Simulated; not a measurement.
# The substitutional impurity Be_Zn in ZnO (P6_3mc) at charge 0, part 2 of 2

Wanted: the geometry of Be_Zn at charge 0 in ZnO (P6_3mc), and the states that it brings. We take a cell of 72 host atoms with 1 Zn taken out and 1 Be put in.

Plane-wave PAW DFT, PBE; relaxation and single points of a defect supercell.

So far: Starting point; Relaxation, PBE.

### Step 3. Single point

Level of this step: plane-wave PAW DFT, PBE; single point of a neutral defect supercell on the structure relaxed with PBE; PAW set soft_1.

The relaxed structure is kept and the sampling changed to a 2×2×2 shifted mesh. This run also reports how far each state near the gap is spread.

The sampling is now a 2×2×2 shifted mesh.

Contents of q0.point/input.yaml:

```yaml
crystal:
  checkpoint: "../q0.relax_smeared.run"
  host: checkpoint
basis:
  ecutwfc: 420
  xc_grid: 2
hamiltonian:
  xc: pbe
  pseudopotentials: { kind: paw, paw: { folder: soft_1 } }
kpoints:
  mp_grid: { grid: [2, 2, 2], shift: [0.5, 0.5, 0.5] }
scf:
  occupations: { method: fermi_dirac, width: 0.01 }
  max_iter: 80
output:
  forces: true
  eigenvalues: true
  charged_corrections:
    epsilon: [5.21, 5.21, 5.27]
    static_epsilon: [10.46, 10.46, 11.47]
    defect_position: [0.444444, 0.555556, 0.000729]
  eigenstates: { localisation: true }
  populations: true
  band_densities: [{ bands: [v1, v1] }, { bands: [c1, c1] }]
  write_density: true
  write_potential: true
  volumetric_format: npy
checkpoint:
  read: "../q0.relax_smeared.run"
  write: "../q0.point.run"
  compress: false
  write_wavefunctions: false
  write_every: 100000
```

Started as:

```bash
> dft run input.yaml --threads 4 --pin off --max-ram 7536MiB --backend cpu --events-out ev --progress --plain --runs-dir out
```

Numbers of over 12 decimals in the logs are rounded to 6 here.

What it wrote:

```text
[...]
Warning: at least one further symmetry operation maps every atom of the structure, as the run holds it, onto an atom to within 3.50e-5 (fractional), and is not used: no operation is sought that the atoms, as the run holds them, miss by more than 2.00e-5, [...]
crystal.checkpoint: the structure is that of <dir>, a `relax` run, at its step 7: its result, under pbe at a charge of 0 e; 72 atoms read, 0 with a starting moment; crystal.structure_sha256 for this input is
[...]
Crystal: 72 atoms, lattice volume = 887.815 Å³
Basis set: ecut = 420 eV, 17399 PW (Γ), exchange–correlation on 144×144×144 points (8 copies of the dense FFT grid, shifted against one another)
Bands: 391, of which v1, the nominal top of the filled ones, is band 319 counted from 1 (318 counted from 0)
Symmetry: 1 space group operations
[...]
k-points: 4 of 8 (time reversal used)
[...]
SCF iter   9: F=-136702.336125 eV  HF=-136702.336125 eV  |F-HF|=3.20e-9  |Δ(HF+E_count)|=   1.37e-7  Δρ=1.89e-6  dr2=2.77e-8  ethr=1.57e-11  ⟨swp⟩=8.0  Hψ=9460  notcnv=0
SCF 1 converged in 9 iterations: F = -136702.336125 eV  dr2 = 2.77e-8
[...]
SCF converged after 9 iterations
Free energy (F): -136702.336125 eV
[...]
Internal energy: -136702.336125 eV  (E = F + TS)
E sigma→0 (E₀):  -136702.336125 eV
Fermi energy:    7.241254 eV
[...]
--- Forces (eV/Å), atoms counted from 1 ---
  atom   1  Zn    -0.00029262     0.00110309    -0.02311258
  atom   2  Zn    -0.00198456     0.00248537    -0.01344058
  [... 6 atoms left out ...]
  atom   9  Zn     0.00631057     0.00401990    -0.02239023
  [... 3 atoms left out ...]
  atom  13  Zn    -0.00364448    -0.00201941    -0.01359930
  [... 2 atoms left out ...]
  atom  16  O     -0.00957614    -0.00599298    -0.03572628
  [... 16 atoms left out ...]
  atom  33  Zn    -0.00753503     0.00427753    -0.02333533
  atom  34  Be    -0.00131033    -0.00075700     0.01626206
  atom  35  O      0.00091200     0.00019566     0.08588936
  [... 4 atoms left out ...]
  atom  40  O      0.00905895    -0.00360061    -0.03546004
  atom  41  Zn    -0.00045695    -0.00840877    -0.02313000
  [... 3 atoms left out ...]
  atom  45  Zn    -0.00037126     0.00496279    -0.01316850
  [... 2 atoms left out ...]
  atom  48  O      0.00148411     0.00899432    -0.03561610
  [... 24 atoms left out ...]
  max |Σ_I F_I| component: 1.40e-4 eV/Å
--- Band table (eV) ---
[...]
[... further k-points left out ...]
--- Löwdin populations: 72 sites ---
  site symbol       q [e]
     0     Zn     10.5631
     1     Zn     10.5725
  [... 6 atoms left out ...]
     8     Zn     10.5662
  [... 3 atoms left out ...]
    12     Zn     10.5704
  [... 2 atoms left out ...]
    15      O      7.2620
  [... 16 atoms left out ...]
    32     Zn     10.5662
    33     Be      0.4558
    34      O      7.2714
  [... 4 atoms left out ...]
    39      O      7.2621
    40     Zn     10.5662
  [... 3 atoms left out ...]
    44     Zn     10.5704
  [... 2 atoms left out ...]
    47      O      7.2621
  [... 24 atoms left out ...]
  spilling = 0.009534 (of n_electrons = 638.000000)
--- Band densities, each state counted as filled ---
  window                                       electrons  max residual (eV)  cut levels
  bands: [v1, v1]                               2.000000             1.1e-9           0
  bands: [c1, c1]                               2.000000             1.3e-4           0
```

Run time: 1.9 min. Hardware: 4 threads of Arm Neoverse V2, shared host; peak memory 5.6 GiB; 7.6 min of CPU time.

In the SCF lines HF is the Harris–Foulkes energy and dr2 the Hartree energy of the density residual, in eV; the loop may stop once dr2 is under the threshold and the program's other checks hold. Hψ counts applications of the Hamiltonian.

Under PBE at a 2×2×2 shifted mesh the largest force component on this structure is 0.09 eV/Å.

States next to the filling edge at the first k-point, on the run's own zero (eigenstates.tsv). The participation number counts the atoms that a state is spread over, of 72; bands count from 0.

```tsv
spin	band	energy (eV)	occupation	participation	largest share on	share
both	313	6.060	2.00	54.5	O67	0.04
both	314	6.081	2.00	53.6	O28	0.04
both	315	6.101	2.00	55.3	O27	0.03
both	316	6.133	2.00	51.5	O36	0.05
both	317	6.233	2.00	58.2	O67	0.03
both	318	6.300	2.00	57.6	O51	0.03
both	319	8.641	0.00	70.3	O56	0.02
both	320	9.424	0.00	59.6	O32	0.03
both	321	9.490	0.00	59.1	O36	0.02
both	322	9.739	0.00	68.6	O52	0.02
both	323	10.296	0.00	57.4	O20	0.03
```

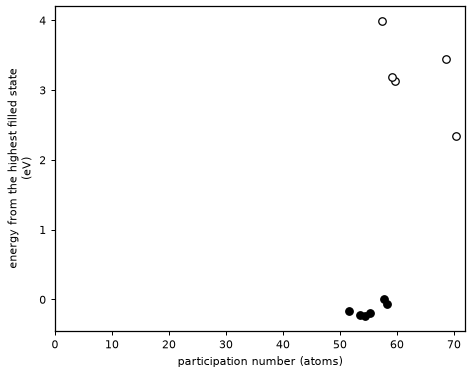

States next to the filling edge at the first k-point: energy against spread. Filled marks are occupied, open marks empty.

Under PBE at the first k-point of a 2×2×2 shifted mesh, the highest filled state is spread over 58 of 72 atoms, and the lowest empty one, 2.34 eV above it, is spread over 70 of 72 atoms.

Löwdin populations of the atoms near the centre, and their excess over far atoms of the same element, which can also hold differences between inequivalent host sites (the log counts sites from 0):

```tsv
atom	distance from the centre (Å)	electrons	excess
Be34	0.01	0.456	-
O35	1.72	7.271	0.004
O48	1.73	7.262	-0.005
O16	1.73	7.262	-0.005
O40	1.73	7.262	-0.005
Zn41	3.16	10.566	0.002
Zn9	3.16	10.566	0.002
Zn33	3.16	10.566	0.002
```

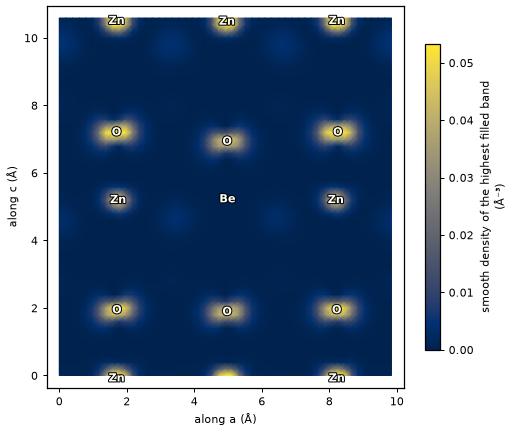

Smooth density of the highest filled band in the ac plane at fractional y = 0.556, through the centre, with atoms of Zn and O and Be within 0.45 Å of it.

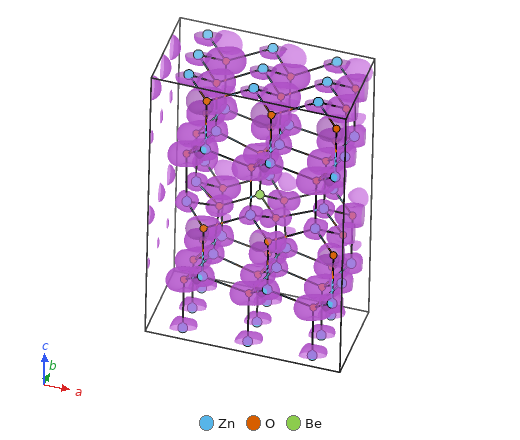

Surface of smooth density of the highest filled band = 0.0075 Å⁻³, which holds about 70 % of the integral of its size.

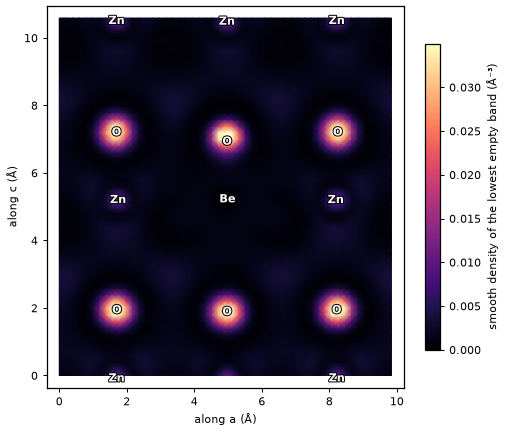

Smooth density of the lowest empty band in the ac plane at fractional y = 0.556, through the centre, with atoms of Zn and O and Be within 0.45 Å of it.

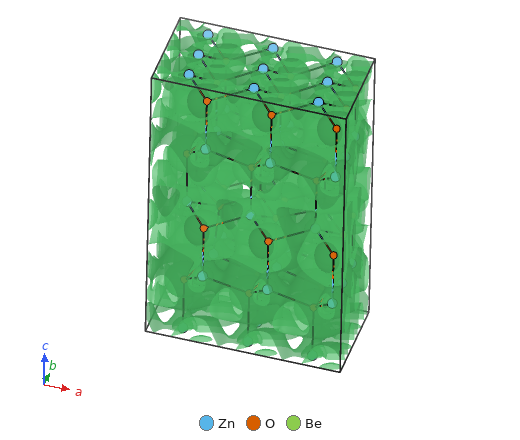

Surface of smooth density of the lowest empty band = 0.0018 Å⁻³, which holds about 70 % of the integral of its size.

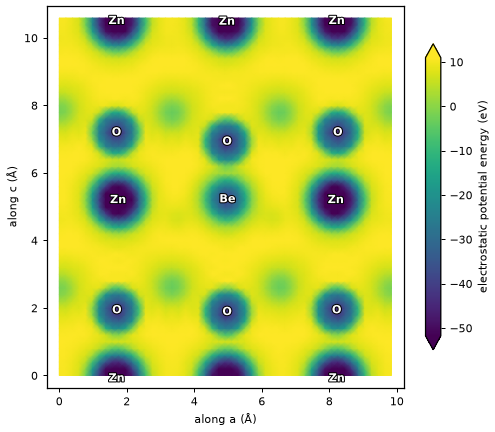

Electrostatic potential energy in the ac plane at fractional y = 0.556, through the centre, with atoms of Zn and O and Be within 0.45 Å of it. With pseudopotentials it is smooth inside the atoms' cores, unlike the true potential.

From the caveats of place-levels on the PBE run of this state at a 2×2×2 shifted mesh, each cut to its opening words:

- charge 0: its displacements don't fall off away from the defect: farther atoms stand 0.019 Å off the host's places

### Step 4. Results

- charge: 0
- total moment: none, the run has no spin polarisation
- energy gained in the first finished relaxation of this state as set up: 1.74 eV, from the randomly displaced start
- largest displacement from the ideal sites: 0.28 Å
- neighbours of Be34: O 1.71, O 1.74, O 1.74, O 1.74, Zn 3.15, Zn 3.15, Zn 3.15, Zn 3.18, Zn 3.18, Zn 3.18 Å
- move of Be34 off its site: 0.02 Å
- highest filled state at the first k-point: spread over 58 of 72 atoms
- lowest empty state at the first k-point: 2.34 eV above it, spread over 70 of 72 atoms

What this shows: At charge 0 the cell relaxes by 1.74 eV from its start (a figure that depends in part on that start) in its first finished relaxation; after the last one (PBE) atoms stand up to 0.28 Å from the ideal sites; at the first k-point the highest filled state is spread over 58 of 72 atoms and the lowest empty one lies 2.34 eV above it. place-levels (PBE) holds charge 0 at 0 μB (lowest) and 2 μB (1.97 eV over the lowest). The energy fell by 1.744 eV from the randomly displaced start; against the sites as typed, O35 ends farthest off, by 0.28 Å, once the mean shift is taken out. Keep in mind: PBE makes the gap too small and tends to spread out bound carriers.

[Logs are printed without paths, hosts, clocks, repeated set-up lines and the standing remarks that a program may print on its own settings, such as how far it seeks lower states.]

[Hosts, paths, dates, database ids (printed as entryN), source tags and the programs' standing remarks are cut or masked in the printed files.]

[A defect's name tells the site on which it was built; relaxed atoms can leave that site.]

[For some hosts the program warned that the k-mesh of the response run may be too coarse for force constants and the static dielectric constant; such warnings are not shown here.]
